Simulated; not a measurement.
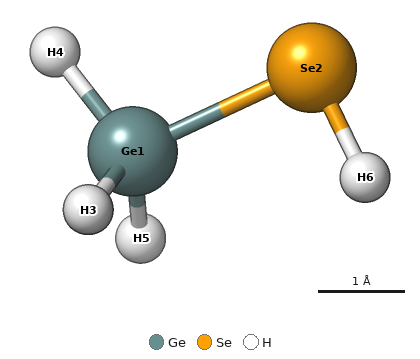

**Figure 1.** The structure as given in the input (ball-and-stick view, seen at a tilt; atoms are numbered from 1 in the order of the input). Sticks mark near contacts.

**GeH4Se: molecular dynamics (part 1 of 2)**

The run: molecular dynamics of GeH4Se. Method and program: RKS revPBE-d3bjatm/def2-SVP.

The geometry comes from this level: PBE0-D4/def2-TZVP. Figures and captions count atoms from 1; the log counts them from 0 in places.

## The input
```yaml
crystal:
  periodic: [false, false, false]
  atoms:
    - {symbol: Ge, position_ang: [-0.230442, -0.302881, -0.474954]}
    - {symbol: Se, position_ang: [-0.201271, 0.977657, 1.503363]}
    - {symbol: H, position_ang: [0.398442, -1.682307, -0.230377]}
    - {symbol: H, position_ang: [-1.714909, -0.444898, -0.831355]}
    - {symbol: H, position_ang: [0.525152, 0.426419, -1.595263]}
    - {symbol: H, position_ang: [1.265229, 0.961910, 1.582386]}
basis:
  gaussian: {orbitals: def2-SVP}
hamiltonian: {xc: {name: revPBE}, dispersion: d3bjatm}
md: {timestep: 1 fs, n_steps: 50, ensemble: nvt_langevin, temperature: 1000, initial_velocities: maxwell_boltzmann, friction: 0.01, seed: 824}
```

Hardware: 4 threads of Arm Neoverse N1, 23 GiB of memory available, shared host.

Launch command:
```bash
dft run in.yaml --threads 4 --pin off --events-out ev --progress --plain --max-ram 10444MiB
```

## The program's output
```
Functional definition: revPBE
  name "revPBE"
  cite "Zhang & Yang, Phys. Rev. Lett. 80, 890 (1998) doi:10.1103/PhysRevLett.80.890"
  cite "Perdew, Burke & Ernzerhof, Phys. Rev. Lett. 77, 3865 (1996) doi:10.1103/PhysRevLett.77.3865"
  parameter kappa = 1.245
  parameter beta = 0.06672455060314922
  exchange = pbe_x(kappa = kappa, mu = beta*pi^2/3)
  correlation = pbe_c(beta = beta)
929 factors; their error is unknown
mean field evaluation 1: about -121907.8960 eV, gradient 2.2e1 eV
mean field evaluation 2: about -121908.1846 eV, gradient 2.3e1 eV
mean field evaluation 4: about -121908.6728 eV, gradient 8.0e-1 eV
mean field evaluation 8: about -121908.5447 eV, gradient 6.2e-2 eV
mean field -121908.54466460 eV, -4480.0563838447 hartree, gradient 3.8e-5 eV, S^2 0.000000; 0 other end points of the search recorded, 0 dependent functions left out
the calculation of the forces begins
reference -121908.54470173 eV, -4480.0563852091 hartree; 35, 35 occupied and 49, 49 virtual orbitals, 929 factors
md step     0: t =     0.00 fs  T =   833.3 K  F+E_penalty+E_count = -121908.79886747 eV  E_kin = 0.646300 eV  (23 SCF iters)
these checks for a lower state are left out or cut short: starts, cluster_reference, orbital_swaps, neighbouring_geometries, increment
929 factors; their error is unknown
mean field evaluation 16: about -121908.6143 eV, gradient 3.5e0 eV
mean field -121908.49914181 eV, -4480.0547109129 hartree, gradient 4.2e-5 eV, S^2 0.000000; 0 other end points of the search recorded, 0 dependent functions left out
the calculation of the forces begins
reference -121908.49917902 eV, -4480.0547122804 hartree; 35, 35 occupied and 49, 49 virtual orbitals, 929 factors
md step     1: t =     1.00 fs  T =   723.6 K  F+E_penalty+E_count = -121908.75267928 eV  E_kin = 0.561177 eV  (23 SCF iters, 3 dispersion substeps)
[... from here on the SCF iterations and repeated set-up lines of each step are left out, up to the last step ...]
md step     2: t =     2.00 fs  T =   529.3 K  F+E_penalty+E_count = -121908.63099273 eV  E_kin = 0.410465 eV  (24 SCF iters, 3 dispersion substeps)
md step     3: t =     3.00 fs  T =   322.9 K  F+E_penalty+E_count = -121908.50229983 eV  E_kin = 0.250438 eV  (24 SCF iters, 3 dispersion substeps)
md step     4: t =     4.00 fs  T =   262.0 K  F+E_penalty+E_count = -121908.43112677 eV  E_kin = 0.203229 eV  (24 SCF iters, 3 dispersion substeps)
md step     5: t =     5.00 fs  T =   357.4 K  F+E_penalty+E_count = -121908.43314424 eV  E_kin = 0.277217 eV  (24 SCF iters, 3 dispersion substeps)
md step     6: t =     6.00 fs  T =   418.9 K  F+E_penalty+E_count = -121908.48056383 eV  E_kin = 0.324855 eV  (23 SCF iters, 3 dispersion substeps)
md step     7: t =     7.00 fs  T =   512.2 K  F+E_penalty+E_count = -121908.54317008 eV  E_kin = 0.397274 eV  (24 SCF iters, 3 dispersion substeps)
md step     8: t =     8.00 fs  T =   537.8 K  F+E_penalty+E_count = -121908.59484759 eV  E_kin = 0.417068 eV  (24 SCF iters, 3 dispersion substeps)
md step     9: t =     9.00 fs  T =   506.7 K  F+E_penalty+E_count = -121908.60704794 eV  E_kin = 0.393010 eV  (24 SCF iters, 3 dispersion substeps)
md step    10: t =    10.00 fs  T =   417.5 K  F+E_penalty+E_count = -121908.55647302 eV  E_kin = 0.323777 eV  (24 SCF iters, 3 dispersion substeps)
md step    11: t =    11.00 fs  T =   377.2 K  F+E_penalty+E_count = -121908.46172438 eV  E_kin = 0.292512 eV  (24 SCF iters, 3 dispersion substeps)
md step    12: t =    12.00 fs  T =   308.3 K  F+E_penalty+E_count = -121908.39593326 eV  E_kin = 0.239094 eV  (24 SCF iters, 3 dispersion substeps)
md step    13: t =    13.00 fs  T =   382.0 K  F+E_penalty+E_count = -121908.42295401 eV  E_kin = 0.296261 eV  (24 SCF iters, 3 dispersion substeps)
md step    14: t =    14.00 fs  T =   466.1 K  F+E_penalty+E_count = -121908.49517883 eV  E_kin = 0.361453 eV  (24 SCF iters, 3 dispersion substeps)
md step    15: t =    15.00 fs  T =   544.3 K  F+E_penalty+E_count = -121908.55698859 eV  E_kin = 0.422169 eV  (24 SCF iters, 3 dispersion substeps)
md step    16: t =    16.00 fs  T =   629.1 K  F+E_penalty+E_count = -121908.58074891 eV  E_kin = 0.487922 eV  (24 SCF iters, 3 dispersion substeps)
md step    17: t =    17.00 fs  T =   637.9 K  F+E_penalty+E_count = -121908.55410974 eV  E_kin = 0.494762 eV  (24 SCF iters, 3 dispersion substeps)
md step    18: t =    18.00 fs  T =   566.0 K  F+E_penalty+E_count = -121908.49298008 eV  E_kin = 0.438976 eV  (24 SCF iters, 3 dispersion substeps)
md step    19: t =    19.00 fs  T =   453.3 K  F+E_penalty+E_count = -121908.42688888 eV  E_kin = 0.351529 eV  (25 SCF iters, 3 dispersion substeps)
md step    20: t =    20.00 fs  T =   430.9 K  F+E_penalty+E_count = -121908.38465872 eV  E_kin = 0.334214 eV  (24 SCF iters, 3 dispersion substeps)
md step    21: t =    21.00 fs  T =   416.0 K  F+E_penalty+E_count = -121908.38651022 eV  E_kin = 0.322642 eV  (24 SCF iters, 3 dispersion substeps)
md step    22: t =    22.00 fs  T =   482.8 K  F+E_penalty+E_count = -121908.44146782 eV  E_kin = 0.374472 eV  (24 SCF iters, 3 dispersion substeps)
md step    23: t =    23.00 fs  T =   548.8 K  F+E_penalty+E_count = -121908.51012579 eV  E_kin = 0.425612 eV  (24 SCF iters, 3 dispersion substeps)
md step    24: t =    24.00 fs  T =   569.1 K  F+E_penalty+E_count = -121908.53402177 eV  E_kin = 0.441402 eV  (24 SCF iters, 3 dispersion substeps)
md step    25: t =    25.00 fs  T =   571.2 K  F+E_penalty+E_count = -121908.50427932 eV  E_kin = 0.443034 eV  (24 SCF iters, 3 dispersion substeps)
md step    26: t =    26.00 fs  T =   471.5 K  F+E_penalty+E_count = -121908.45531466 eV  E_kin = 0.365703 eV  (24 SCF iters, 3 dispersion substeps)
md step    27: t =    27.00 fs  T =   414.5 K  F+E_penalty+E_count = -121908.42881328 eV  E_kin = 0.321495 eV  (24 SCF iters, 3 dispersion substeps)
md step    28: t =    28.00 fs  T =   456.6 K  F+E_penalty+E_count = -121908.43273379 eV  E_kin = 0.354086 eV  (24 SCF iters, 3 dispersion substeps)
md step    29: t =    29.00 fs  T =   455.6 K  F+E_penalty+E_count = -121908.42749840 eV  E_kin = 0.353317 eV  (24 SCF iters, 3 dispersion substeps)
md step    30: t =    30.00 fs  T =   436.6 K  F+E_penalty+E_count = -121908.41736432 eV  E_kin = 0.338590 eV  (24 SCF iters, 3 dispersion substeps)
md step    31: t =    31.00 fs  T =   458.0 K  F+E_penalty+E_count = -121908.44037598 eV  E_kin = 0.355169 eV  (24 SCF iters, 3 dispersion substeps)
md step    32: t =    32.00 fs  T =   469.4 K  F+E_penalty+E_count = -121908.49106885 eV  E_kin = 0.364045 eV  (23 SCF iters, 3 dispersion substeps)
md step    33: t =    33.00 fs  T =   507.3 K  F+E_penalty+E_count = -121908.54637947 eV  E_kin = 0.393444 eV  (23 SCF iters, 3 dispersion substeps)
md step    34: t =    34.00 fs  T =   498.6 K  F+E_penalty+E_count = -121908.58124061 eV  E_kin = 0.386698 eV  (24 SCF iters, 3 dispersion substeps)
md step    35: t =    35.00 fs  T =   521.2 K  F+E_penalty+E_count = -121908.59066081 eV  E_kin = 0.404251 eV  (24 SCF iters, 3 dispersion substeps)
md step    36: t =    36.00 fs  T =   431.8 K  F+E_penalty+E_count = -121908.59166663 eV  E_kin = 0.334849 eV  (24 SCF iters, 3 dispersion substeps)
md step    37: t =    37.00 fs  T =   449.0 K  F+E_penalty+E_count = -121908.60205364 eV  E_kin = 0.348236 eV  (24 SCF iters, 3 dispersion substeps)
md step    38: t =    38.00 fs  T =   583.4 K  F+E_penalty+E_count = -121908.62285442 eV  E_kin = 0.452449 eV  (24 SCF iters, 3 dispersion substeps)
md step    39: t =    39.00 fs  T =   572.5 K  F+E_penalty+E_count = -121908.62920289 eV  E_kin = 0.444022 eV  (24 SCF iters, 3 dispersion substeps)
md step    40: t =    40.00 fs  T =   654.9 K  F+E_penalty+E_count = -121908.63494088 eV  E_kin = 0.507941 eV  (24 SCF iters, 3 dispersion substeps)
md step    41: t =    41.00 fs  T =   770.0 K  F+E_penalty+E_count = -121908.66099489 eV  E_kin = 0.597173 eV  (24 SCF iters, 3 dispersion substeps)
md step    42: t =    42.00 fs  T =   771.1 K  F+E_penalty+E_count = -121908.69798469 eV  E_kin = 0.598002 eV  (24 SCF iters, 3 dispersion substeps)
md step    43: t =    43.00 fs  T =   729.2 K  F+E_penalty+E_count = -121908.69090169 eV  E_kin = 0.565502 eV  (24 SCF iters, 3 dispersion substeps)
md step    44: t =    44.00 fs  T =   636.7 K  F+E_penalty+E_count = -121908.62387649 eV  E_kin = 0.493784 eV  (24 SCF iters, 3 dispersion substeps)
md step    45: t =    45.00 fs  T =   533.7 K  F+E_penalty+E_count = -121908.53490420 eV  E_kin = 0.413945 eV  (24 SCF iters, 3 dispersion substeps)
md step    46: t =    46.00 fs  T =   429.4 K  F+E_penalty+E_count = -121908.46989315 eV  E_kin = 0.333063 eV  (24 SCF iters, 3 dispersion substeps)
md step    47: t =    47.00 fs  T =   443.5 K  F+E_penalty+E_count = -121908.45600957 eV  E_kin = 0.343924 eV  (24 SCF iters, 3 dispersion substeps)
md step    48: t =    48.00 fs  T =   452.2 K  F+E_penalty+E_count = -121908.48538684 eV  E_kin = 0.350708 eV  (24 SCF iters, 3 dispersion substeps)
md step    49: t =    49.00 fs  T =   497.3 K  F+E_penalty+E_count = -121908.53874303 eV  E_kin = 0.385692 eV  (24 SCF iters, 3 dispersion substeps)
these checks for a lower state are left out or cut short: starts, cluster_reference, orbital_swaps, neighbouring_geometries, increment
929 factors; their error is unknown
mean field -121908.33747855 eV, -4480.0487698977 hartree, gradient 3.5e-5 eV, S^2 0.000000; 0 other end points of the search recorded, 0 dependent functions left out
the calculation of the forces begins
reference -121908.33751645 eV, -4480.0487712906 hartree; 35, 35 occupied and 49, 49 virtual orbitals, 929 factors
929 factors; their error is unknown
mean field -121908.33747855 eV, -4480.0487698977 hartree, gradient 3.5e-5 eV, S^2 0.000000; 1 other end points of the search recorded, 0 dependent functions left out
the calculation of the forces begins
reference -121908.33751645 eV, -4480.0487712906 hartree; 35, 35 occupied and 49, 49 virtual orbitals, 929 factors
md step    50: t =    50.00 fs  T =   567.5 K  F+E_penalty+E_count = -121908.58938965 eV  E_kin = 0.440119 eV  (24 SCF iters, 3 dispersion substeps)
```

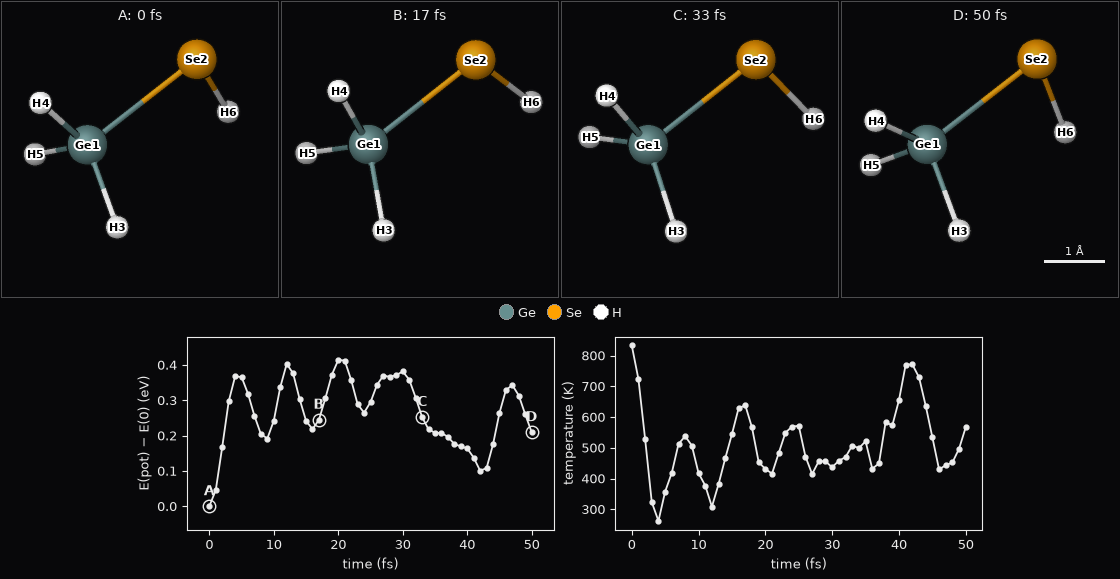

**Figure 2.** Frames of the molecular dynamics (ball-and-stick, seen at a tilt) above the curves, on which the letters mark them. The trajectory kept here has 51 frames over 50 fs. The temperature starts at 833 K, ranges from 262 to 833 K and averages 530 K over the second half. The potential energy ends 0.209 eV above its first value. After an unweighted best fit of the last frame on the first, the root-mean-square displacement is 0.17 Å.

```
Total energy: -121908.58942755 eV, -4480.0580288528 hartree
Atom 0 at    -0.365914    -0.221140    -0.535001 Å, force    -0.617587    -1.436884    -0.607054 eV/Å
Atom 1 at    -0.100047     0.908631     1.520381 Å, force     1.212700    -0.489795    -0.130319 eV/Å
Atom 2 at     0.121870    -1.721156    -0.383069 Å, force    -0.054065     0.341246     0.235245 eV/Å
Atom 3 at    -1.870415    -0.414119    -1.005238 Å, force     0.400735     0.426535     0.288696 eV/Å
Atom 4 at     0.490765     0.249568    -1.723981 Å, force     0.104548     0.505149    -0.100932 eV/Å
Atom 5 at     1.315272     0.253578     1.456535 Å, force    -1.046332     0.653749     0.314364 eV/Å
Dipole moment:     0.082786    -0.015298    -0.053436 e Å
```

## Trajectory as extended XYZ (Å, eV, eV/Å), 51 frames, from step=0 to step=50
```
6
Properties=species:S:1:pos:R:3:forces:R:3 step=0 time_fs=0.0 energy=-121908.79887 temperature=833.3
Ge   -0.2304   -0.3029   -0.4750    0.0340  -0.0276  -0.0390
Se   -0.2013    0.9777    1.5034   -0.3946   0.2120   0.2966
H     0.3984   -1.6823   -0.2304    0.1134  -0.2674   0.0222
H    -1.7149   -0.4449   -0.8314   -0.2618  -0.0244  -0.0612
H     0.5252    0.4264   -1.5953    0.1361   0.1197  -0.2280
H     1.2652    0.9619    1.5824    0.3729  -0.0122   0.0094
6
Properties=species:S:1:pos:R:3:forces:R:3 step=1 time_fs=1.0 energy=-121908.75268 temperature=723.6
Ge   -0.2311   -0.3020   -0.4742    0.3179   0.8303  -0.5086
Se   -0.2019    0.9764    1.5028    0.4832   0.2368   0.3922
H     0.3584   -1.6570   -0.2562    0.4885  -0.9662   0.1853
H    -1.7073   -0.4665   -0.7835   -0.5515   0.0453  -0.1870
H     0.5521    0.4187   -1.6338   -0.2264  -0.1164   0.2095
H     1.3065    0.9684    1.6259   -0.5117  -0.0298  -0.0914
6
Properties=species:S:1:pos:R:3:forces:R:3 step=2 time_fs=2.0 energy=-121908.63099 temperature=529.3
Ge   -0.2321   -0.3013   -0.4732    0.4685   1.4984  -0.9127
Se   -0.2029    0.9751    1.5026    1.2034   0.2514   0.5005
H     0.3288   -1.6422   -0.2867    0.7744  -1.5266   0.3044
H    -1.7070   -0.4857   -0.7440   -0.6896   0.1119  -0.2573
H     0.5756    0.4134   -1.6705   -0.5237  -0.2872   0.5716
H     1.3481    0.9736    1.6643   -1.2331  -0.0479  -0.2065
6
Properties=species:S:1:pos:R:3:forces:R:3 step=3 time_fs=3.0 energy=-121908.50230 temperature=322.9
Ge   -0.2332   -0.3004   -0.4724    0.5485   1.8235  -1.1912
Se   -0.2038    0.9737    1.5030    1.6885   0.2495   0.5784
H     0.3077   -1.6404   -0.3167    0.9155  -1.7920   0.3580
H    -1.7114   -0.4997   -0.7123   -0.7177   0.1680  -0.2903
H     0.5904    0.4093   -1.7042   -0.7287  -0.3927   0.8392
H     1.3824    0.9746    1.6918   -1.7060  -0.0563  -0.2942
6
Properties=species:S:1:pos:R:3:forces:R:3 step=4 time_fs=4.0 energy=-121908.43113 temperature=262.0
Ge   -0.2343   -0.2989   -0.4719    0.6450   1.6796  -1.3215
Se   -0.2043    0.9720    1.5036    1.9489   0.2452   0.6277
H     0.2928   -1.6546   -0.3410    0.8729  -1.6531   0.3548
H    -1.7189   -0.5068   -0.6842   -0.6803   0.2116  -0.3071
H     0.5980    0.3988   -1.7307   -0.8410  -0.4248   0.9962
H     1.4025    0.9736    1.7123   -1.9455  -0.0585  -0.3501
6
Properties=species:S:1:pos:R:3:forces:R:3 step=5 time_fs=5.0 energy=-121908.43314 temperature=357.4
Ge   -0.2350   -0.2967   -0.4717    0.7204   1.0599  -1.3388
Se   -0.2043    0.9696    1.5036    2.0388   0.2565   0.6746
H     0.2835   -1.6859   -0.3598    0.6680  -1.1228   0.3198
H    -1.7313   -0.5107   -0.6560   -0.5400   0.2541  -0.3089
H     0.5980    0.3774   -1.7486   -0.8727  -0.3833   1.0462
H     1.4076    0.9742    1.7328   -2.0145  -0.0643  -0.3929
6
Properties=species:S:1:pos:R:3:forces:R:3 step=6 time_fs=6.0 energy=-121908.48056 temperature=418.9
Ge   -0.2355   -0.2939   -0.4716    0.5976   0.2589  -1.2993
Se   -0.2038    0.9665    1.5033    1.9440   0.2853   0.7164
H     0.2781   -1.7242   -0.3747    0.4265  -0.4913   0.2893
H    -1.7529   -0.5145   -0.6327   -0.2244   0.3095  -0.2844
H     0.5890    0.3485   -1.7581   -0.8336  -0.2838   1.0021
H     1.3952    0.9780    1.7546   -1.9099  -0.0785  -0.4241
6
Properties=species:S:1:pos:R:3:forces:R:3 step=7 time_fs=7.0 energy=-121908.54317 temperature=512.2
Ge   -0.2365   -0.2911   -0.4715    0.3153  -0.5198  -1.1852
Se   -0.2034    0.9631    1.5031    1.6391   0.3175   0.7308
H     0.2753   -1.7634   -0.3900    0.2040   0.0797   0.2756
H    -1.7815   -0.5125   -0.6138    0.1743   0.3592  -0.2546
H     0.5748    0.3188   -1.7554   -0.7325  -0.1418   0.8540
H     1.3649    0.9840    1.7724   -1.6003  -0.0948  -0.4206
6
Properties=species:S:1:pos:R:3:forces:R:3 step=8 time_fs=8.0 energy=-121908.59485 temperature=537.8
Ge   -0.2377   -0.2886   -0.4715    0.0217  -1.1839  -0.9816
Se   -0.2029    0.9590    1.5028    1.0481   0.3367   0.6866
H     0.2713   -1.8011   -0.4069    0.0333   0.5433   0.2758
H    -1.8055   -0.5056   -0.5966    0.4672   0.3843  -0.2425
H     0.5550    0.2961   -1.7423   -0.5706   0.0189   0.6102
H     1.3181    0.9879    1.7817   -0.9997  -0.0993  -0.3486
6
Properties=species:S:1:pos:R:3:forces:R:3 step=9 time_fs=9.0 energy=-121908.60705 temperature=506.7
Ge   -0.2387   -0.2870   -0.4716   -0.2384  -1.6892  -0.6965
Se   -0.2024    0.9548    1.5025    0.1125   0.3370   0.5602
H     0.2657   -1.8327   -0.4218   -0.0718   0.8731   0.2790
H    -1.8184   -0.4957   -0.5800    0.5991   0.3807  -0.2453
H     0.5259    0.2828   -1.7263   -0.3525   0.1855   0.2951
H     1.2613    0.9897    1.7853   -0.0489  -0.0872  -0.1925
6
Properties=species:S:1:pos:R:3:forces:R:3 step=10 time_fs=10.0 energy=-121908.55647 temperature=417.5
Ge   -0.2397   -0.2858   -0.4723   -0.4539  -2.0510  -0.3598
Se   -0.2015    0.9508    1.5021   -1.0253   0.3212   0.3679
H     0.2582   -1.8564   -0.4353   -0.1355   1.0879   0.2835
H    -1.8236   -0.4769   -0.5638    0.6206   0.3480  -0.2584
H     0.4951    0.2748   -1.7106   -0.1126   0.3567  -0.0583
H     1.2078    0.9889    1.7911    1.1067  -0.0628   0.0253
6
Properties=species:S:1:pos:R:3:forces:R:3 step=11 time_fs=11.0 energy=-121908.46172 temperature=377.2
Ge   -0.2409   -0.2846   -0.4734   -0.6397  -2.3370   0.0558
Se   -0.2004    0.9467    1.5020   -2.0886   0.3085   0.1603
H     0.2515   -1.8712   -0.4475   -0.1794   1.2108   0.2914
H    -1.8229   -0.4515   -0.5491    0.5633   0.2971  -0.2767
H     0.4672    0.2675   -1.6916    0.1600   0.5622  -0.4888
H     1.1662    0.9840    1.8031    2.1843  -0.0416   0.2580
6
Properties=species:S:1:pos:R:3:forces:R:3 step=12 time_fs=12.0 energy=-121908.39593 temperature=308.3
Ge   -0.2426   -0.2837   -0.4744   -0.6879  -2.5384   0.5005
Se   -0.1989    0.9425    1.5017   -2.5210   0.3177   0.0740
H     0.2488   -1.8758   -0.4571   -0.2045   1.2535   0.2940
H    -1.8120   -0.4270   -0.5311    0.3583   0.2337  -0.3049
H     0.4398    0.2664   -1.6727    0.4291   0.7715  -0.9397
H     1.1488    0.9797    1.8211    2.6260  -0.0380   0.3761
6
Properties=species:S:1:pos:R:3:forces:R:3 step=13 time_fs=13.0 energy=-121908.42295 temperature=382.0
Ge   -0.2446   -0.2826   -0.4754   -0.4600  -2.5527   0.7232
Se   -0.1973    0.9386    1.5012   -2.0253   0.3541   0.2215
H     0.2489   -1.8695   -0.4654   -0.2113   1.2194   0.2880
H    -1.7924   -0.3998   -0.5170   -0.0013   0.1602  -0.3251
H     0.4170    0.2787   -1.6629    0.5713   0.8763  -1.1776
H     1.1604    0.9809    1.8473    2.1267  -0.0573   0.2700
6
Properties=species:S:1:pos:R:3:forces:R:3 step=14 time_fs=14.0 energy=-121908.49518 temperature=466.1
Ge   -0.2467   -0.2816   -0.4765   -0.1798  -2.3719   0.6774
Se   -0.1961    0.9347    1.5005   -1.0515   0.4092   0.5202
H     0.2475   -1.8536   -0.4765   -0.1929   1.0980   0.2830
H    -1.7789   -0.3694   -0.5121   -0.2956   0.0974  -0.3197
H     0.3967    0.3020   -1.6633    0.5826   0.8653  -1.1748
H     1.1909    0.9841    1.8798    1.1373  -0.0980   0.0138
6
Properties=species:S:1:pos:R:3:forces:R:3 step=15 time_fs=15.0 energy=-121908.55699 temperature=544.3
Ge   -0.2486   -0.2812   -0.4780    0.0133  -1.9989   0.4042
Se   -0.1954    0.9303    1.4998   -0.0818   0.4614   0.8401
H     0.2418   -1.8318   -0.4905   -0.1435   0.8958   0.2768
H    -1.7758   -0.3379   -0.5101   -0.4196   0.0506  -0.3057
H     0.3795    0.3347   -1.6728    0.4758   0.7332  -0.9486
H     1.2286    0.9835    1.9123    0.1557  -0.1421  -0.2669
```

Timing: the run behind this (6 atoms in its input) took 43 s (wall time) on 4 threads of Arm Neoverse N1. The machine was shared, so the time is rough. The program was a development build.
